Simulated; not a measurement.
# CH5AlS: one molecule under many settings

Aim: run CH5AlS under a spread of inputs, and see what each costs and gives.

The runs use an electronic-structure code, Gaussian basis; the settings change from run to run.

## 1. The molecule

The structure was relaxed beforehand with PBE0-D4 in a triple-zeta def2 set.

SMILES `[CH3][AlH][SH]`, 8 atoms, charge 0, spin multiplicity 1.

Atoms are counted from 1 here; the program's logs count them from 0.

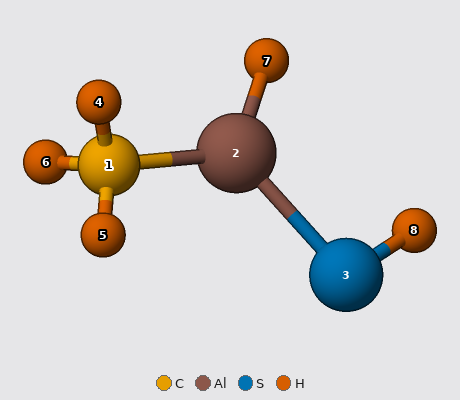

The structure; carbon amber, aluminium brown, sulfur blue, hydrogen orange; atoms are numbered from 1 in the order of the file.

## 2. r2SCAN50/cc-pVTZ-DK

Set apart from the defaults: multiplicity 3.

in.yaml

```yaml
crystal:
  periodic: [false, false, false]
  atoms:
    - {symbol: C, position_ang: [-0.729037, 1.066682, -0.417875]}
    - {symbol: Al, position_ang: [0.571500, -0.326575, -0.037903]}
    - {symbol: S, position_ang: [-0.003731, -1.933243, 1.331902]}
    - {symbol: H, position_ang: [-0.342770, 2.048268, -0.124316]}
    - {symbol: H, position_ang: [-1.676349, 0.908561, 0.102414]}
    - {symbol: H, position_ang: [-0.938042, 1.121302, -1.491202]}
    - {symbol: H, position_ang: [2.030232, -0.381199, -0.654312]}
    - {symbol: H, position_ang: [1.180296, -2.560898, 1.235491]}
basis:
  gaussian: {orbitals: cc-pVTZ-DK}
magnetization: {spin_polarized: true, initial_magnetization: 2}
hamiltonian: {xc: {name: r2SCAN50}}
output: {forces: true}
```

Run with:

```sh
dft run in.yaml --threads 2 --pin off --events-out ev --progress --plain --max-ram 32768MiB --backend cpu
```

The log of the run:

```text
Functional definition: r2SCAN50
  name "r2SCAN50"
  cite "Bursch, Neugebauer, Ehlert & Grimme, J. Chem. Phys. 156, 134105 (2022) doi:10.1063/5.0086040"
  cite "Furness, Kaplan, Ning, Perdew & Sun, J. Phys. Chem. Lett. 11, 8208 (2020) doi:10.1021/acs.jpclett.0c02405"
  cite "Furness, Kaplan, Ning, Perdew & Sun, J. Phys. Chem. Lett. 11, 9248 (2020) doi:10.1021/acs.jpclett.0c03077"
  parent r2scan
  parameter a = 0.5
  parameter k0 = 0.174
  parameter k1 = 0.065
  parameter a1 = 4.9479
  exchange = (1 - a)*r2scan_x(k0 = k0, k1 = k1, a1 = a1) + a*exact_x
  correlation = r2scan_c
1135 factors; their error is unknown
mean field evaluation 1: about -18582.3134 eV, gradient 3.0e1 eV
mean field evaluation 2: about -18575.4214 eV, gradient 4.0e1 eV
mean field evaluation 4: about -18586.9148 eV, gradient 4.6e0 eV
mean field evaluation 8: about -18587.0884 eV, gradient 1.1e-1 eV
mean field evaluation 16: about -18587.2395 eV, gradient 5.1e-4 eV
mean field evaluation 32: about -18587.1166 eV, gradient 1.5e0 eV
mean field -18587.23949724 eV, -683.0684526403 hartree, gradient 3.6e-5 eV, S^2 2.020654; 6 other end points of the search recorded, 0 dependent functions left out
the calculation of the forces begins
reference -18587.23950714 eV, -683.0684530040 hartree; 21, 19 occupied and 147, 149 virtual orbitals, 1135 factors
Total energy: -18587.23950714 eV, -683.0684530040 hartree
Relativity: scalar
Atom 0 at    -0.729037     1.066682    -0.417875 Å, force    -0.478081     0.388982    -0.035509 eV/Å
Atom 1 at     0.571500    -0.326575    -0.037903 Å, force     1.244119     2.397787    -2.226449 eV/Å
Atom 2 at    -0.003731    -1.933243     1.331902 Å, force    -0.571319    -2.101409     1.712020 eV/Å
Atom 3 at    -0.342770     2.048268    -0.124316 Å, force    -0.179116    -0.367529    -0.007049 eV/Å
Atom 4 at    -1.676349     0.908561     0.102414 Å, force     0.153932     0.167411    -0.183556 eV/Å
Atom 5 at    -0.938042     1.121302    -1.491202 Å, force     0.000152    -0.100160     0.396573 eV/Å
Atom 6 at     2.030232    -0.381199    -0.654312 Å, force    -0.062024    -0.374887     0.289264 eV/Å
Atom 7 at     1.180296    -2.560898     1.235491 Å, force    -0.107663    -0.010195     0.054706 eV/Å
Dipole moment:    -0.222204    -0.738600     0.612353 e Å
```

Wall time 38 s (2 threads, shared host); peak memory 0.67 GiB.

Largest force 3.501 eV/Å, dipole 4.73 D, ⟨S²⟩ 2.021.

## 3. RPBE/x2c-TZVPPall

Options: charge -1, multiplicity 2, coordinates scaled by 0.92, D3(BJ) dispersion, high accuracy.

in.yaml

```yaml
crystal:
  periodic: [false, false, false]
  atoms:
    - {symbol: C, position_ang: [-0.670714, 0.981348, -0.384445]}
    - {symbol: Al, position_ang: [0.525780, -0.300449, -0.034871]}
    - {symbol: S, position_ang: [-0.003432, -1.778583, 1.225350]}
    - {symbol: H, position_ang: [-0.315349, 1.884407, -0.114370]}
    - {symbol: H, position_ang: [-1.542241, 0.835876, 0.094221]}
    - {symbol: H, position_ang: [-0.862999, 1.031598, -1.371905]}
    - {symbol: H, position_ang: [1.867814, -0.350703, -0.601967]}
    - {symbol: H, position_ang: [1.085873, -2.356026, 1.136652]}
basis:
  gaussian: {orbitals: x2c-TZVPPall}
total_charge: -1
magnetization: {spin_polarized: true, initial_magnetization: 1}
hamiltonian: {xc: {name: RPBE}, dispersion: d3bj}
accuracy: high
output: {forces: true}
```

Same command.

The log of the run:

```text
Functional definition: RPBE
  name "RPBE"
  cite "Hammer, Hansen & Nørskov, Phys. Rev. B 59, 7413 (1999) doi:10.1103/PhysRevB.59.7413"
  cite "Perdew, Burke & Ernzerhof, Phys. Rev. Lett. 77, 3865 (1996) doi:10.1103/PhysRevLett.77.3865"
  parameter kappa = 0.804
  parameter beta = 0.06672455060314922
  exchange = rpbe_x(kappa = kappa, mu = beta*pi^2/3)
  correlation = pbe_c(beta = beta)
3152 factors; integrals over basis functions are off by at most 4.6e-9 eV
mean field evaluation 1: about -18584.0930 eV, gradient 3.9e1 eV
mean field evaluation 2: about -18573.2065 eV, gradient 5.6e1 eV
mean field evaluation 4: about -18591.2934 eV, gradient 3.5e0 eV
mean field evaluation 8: about -18591.3473 eV, gradient 7.0e-2 eV
mean field evaluation 16: about -18591.3473 eV, gradient 1.1e-4 eV
mean field evaluation 32: about -18590.5120 eV, gradient 5.7e0 eV
mean field -18591.34731808 eV, -683.2194122715 hartree, gradient 3.9e-8 eV, S^2 0.753717; 4 other end points of the search recorded, 0 dependent functions left out
the calculation of the forces begins
reference -18591.34732197 eV, -683.2194124145 hartree; 21, 20 occupied and 164, 165 virtual orbitals, 3152 factors
Total energy: -18592.40212246 eV, -683.2581756176 hartree
Relativity: scalar
Atom 0 at    -0.670714     0.981348    -0.384445 Å, force    -0.031709     0.276466    -0.161337 eV/Å
Atom 1 at     0.525780    -0.300449    -0.034871 Å, force     2.137392     0.512025    -1.325009 eV/Å
Atom 2 at    -0.003432    -1.778583     1.225350 Å, force    -4.786632    -1.901686     3.463734 eV/Å
Atom 3 at    -0.315349     1.884407    -0.114370 Å, force     1.261839     3.468985     1.125562 eV/Å
Atom 4 at    -1.542241     0.835876     0.094221 Å, force    -3.502310    -0.575410     1.913728 eV/Å
Atom 5 at    -0.862999     1.031598    -1.371905 Å, force    -0.862865     0.152785    -3.762215 eV/Å
Atom 6 at     1.867814    -0.350703    -0.601967 Å, force     2.402324    -0.080488    -1.020627 eV/Å
Atom 7 at     1.085873    -2.356026     1.136652 Å, force     3.381961    -1.852678    -0.233837 eV/Å
Dipole moment:    -0.448554    -0.092425     0.266710 e Å
```

Wall time 34 s (2 threads, shared host); peak memory 0.9 GiB.

Largest force 6.207 eV/Å, ⟨S²⟩ 0.754.

## 4. rPW86-PBE/aug-pcseg-2

Options: high accuracy, the search for lower states set to light.

in.yaml

```yaml
crystal:
  periodic: [false, false, false]
  atoms:
    - {symbol: C, position_ang: [-0.729037, 1.066682, -0.417875]}
    - {symbol: Al, position_ang: [0.571500, -0.326575, -0.037903]}
    - {symbol: S, position_ang: [-0.003731, -1.933243, 1.331902]}
    - {symbol: H, position_ang: [-0.342770, 2.048268, -0.124316]}
    - {symbol: H, position_ang: [-1.676349, 0.908561, 0.102414]}
    - {symbol: H, position_ang: [-0.938042, 1.121302, -1.491202]}
    - {symbol: H, position_ang: [2.030232, -0.381199, -0.654312]}
    - {symbol: H, position_ang: [1.180296, -2.560898, 1.235491]}
basis:
  gaussian: {orbitals: aug-pcseg-2}
hamiltonian: {xc: {name: rPW86-PBE}}
accuracy: high
scf: {lower_state_search: light}
output: {forces: true}
```

Same command.

The log of the run:

```text
Functional definition: rPW86-PBE
  name "rPW86-PBE"
  cite "Murray, Lee & Langreth, J. Chem. Theory Comput. 5, 2754 (2009) doi:10.1021/ct900365q"
  cite "Perdew, Burke & Ernzerhof, Phys. Rev. Lett. 77, 3865 (1996) doi:10.1103/PhysRevLett.77.3865"
  parent pbe
  exchange = rpw86_x
  correlation = pbe_c
4027 factors; integrals over basis functions are off by at most 3.8e-9 eV
mean field evaluation 1: about -18560.7139 eV, gradient 7.4e1 eV
mean field evaluation 2: about -18540.9076 eV, gradient 9.7e1 eV
mean field evaluation 4: about -18573.3082 eV, gradient 8.0e0 eV
mean field evaluation 8: about -18573.4889 eV, gradient 7.8e-1 eV
mean field evaluation 16: about -18573.4910 eV, gradient 2.0e-5 eV
mean field -18573.49096956 eV, -682.5632035670 hartree, gradient 6.6e-8 eV, S^2 0.000000; 0 other end points of the search recorded, 0 dependent functions left out
the calculation of the forces begins
reference -18573.49099036 eV, -682.5632043314 hartree; 20, 20 occupied and 241, 241 virtual orbitals, 4027 factors
Total energy: -18573.49099036 eV, -682.5632043314 hartree
Atom 0 at    -0.729037     1.066682    -0.417875 Å, force    -0.060133     0.064648    -0.016618 eV/Å
Atom 1 at     0.571500    -0.326575    -0.037903 Å, force     0.188847     0.051320    -0.121012 eV/Å
Atom 2 at    -0.003731    -1.933243     1.331902 Å, force    -0.257108    -0.098053     0.182946 eV/Å
Atom 3 at    -0.342770     2.048268    -0.124316 Å, force     0.022963     0.085756     0.019857 eV/Å
Atom 4 at    -1.676349     0.908561     0.102414 Å, force    -0.085486     0.000755     0.036719 eV/Å
Atom 5 at    -0.938042     1.121302    -1.491202 Å, force    -0.023553     0.012796    -0.087250 eV/Å
Atom 6 at     2.030232    -0.381199    -0.654312 Å, force     0.019073     0.005865    -0.012360 eV/Å
Atom 7 at     1.180296    -2.560898     1.235491 Å, force     0.195396    -0.123087    -0.002281 eV/Å
Dipole moment:     0.047269     0.158163    -0.130527 e Å
```

Run time: 65 s. Hardware: 2 threads, shared host; peak memory 1.9 GiB.

Largest force 0.330 eV/Å, dipole 1.01 D.

## 5. SPW92/def2-TZVPP

Set apart from the defaults: unrestricted orbitals, high accuracy.

Edit in.yaml of step 4 so:

```diff
@@ -12,6 +12,6 @@
 basis:
-  gaussian: {orbitals: aug-pcseg-2}
-hamiltonian: {xc: {name: rPW86-PBE}}
+  gaussian: {orbitals: def2-TZVPP}
+magnetization: {spin_polarized: true, initial_magnetization: 0}
+hamiltonian: {xc: {name: SPW92}}
 accuracy: high
-scf: {lower_state_search: light}
 output: {forces: true}
```

Launched as before.

The log of the run:

```text
Functional definition: SPW92
  name "SPW92"
  cite "Dirac, Proc. Camb. Phil. Soc. 26, 376 (1930) doi:10.1017/S0305004100016108"
  cite "Slater, Phys. Rev. 81, 385 (1951) doi:10.1103/PhysRev.81.385"
  cite "Perdew & Wang, Phys. Rev. B 45, 13244 (1992) doi:10.1103/PhysRevB.45.13244"
  exchange = slater_x
  correlation = pw_c
3184 factors; integrals over basis functions are off by at most 3.7e-8 eV
mean field evaluation 1: about -18464.8580 eV, gradient 4.9e1 eV
mean field evaluation 2: about -18446.5115 eV, gradient 6.7e1 eV
mean field evaluation 4: about -18475.9287 eV, gradient 5.1e0 eV
mean field evaluation 8: about -18476.0616 eV, gradient 1.5e-1 eV
mean field evaluation 16: about -18476.0617 eV, gradient 1.9e-5 eV
mean field -18476.06170053 eV, -678.9827439700 hartree, gradient 7.1e-8 eV, S^2 0.000000; 0 other end points of the search recorded, 0 dependent functions left out
the calculation of the forces begins
reference -18476.06170427 eV, -678.9827441075 hartree; 20, 20 occupied and 165, 165 virtual orbitals, 3184 factors
Total energy: -18476.06170427 eV, -678.9827441075 hartree
Atom 0 at    -0.729037     1.066682    -0.417875 Å, force     0.269913    -0.325872     0.105077 eV/Å
Atom 1 at     0.571500    -0.326575    -0.037903 Å, force    -0.215467     0.058736     0.055439 eV/Å
Atom 2 at    -0.003731    -1.933243     1.331902 Å, force    -0.259213     0.231440    -0.044139 eV/Å
Atom 3 at    -0.342770     2.048268    -0.124316 Å, force     0.105021     0.214562     0.068435 eV/Å
Atom 4 at    -1.676349     0.908561     0.102414 Å, force    -0.222479    -0.049807     0.131035 eV/Å
Atom 5 at    -0.938042     1.121302    -1.491202 Å, force    -0.031927     0.000472    -0.247067 eV/Å
Atom 6 at     2.030232    -0.381199    -0.654312 Å, force     0.085257    -0.013460    -0.028677 eV/Å
Atom 7 at     1.180296    -2.560898     1.235491 Å, force     0.268895    -0.116070    -0.040103 eV/Å
Dipole moment:     0.060329     0.151464    -0.131665 e Å
```

It took 19 s on 2 threads, shared host; peak memory 0.79 GiB.

Largest force 0.436 eV/Å, dipole 1.01 D, ⟨S²⟩ 0.000.

[end of part 1 of 2]
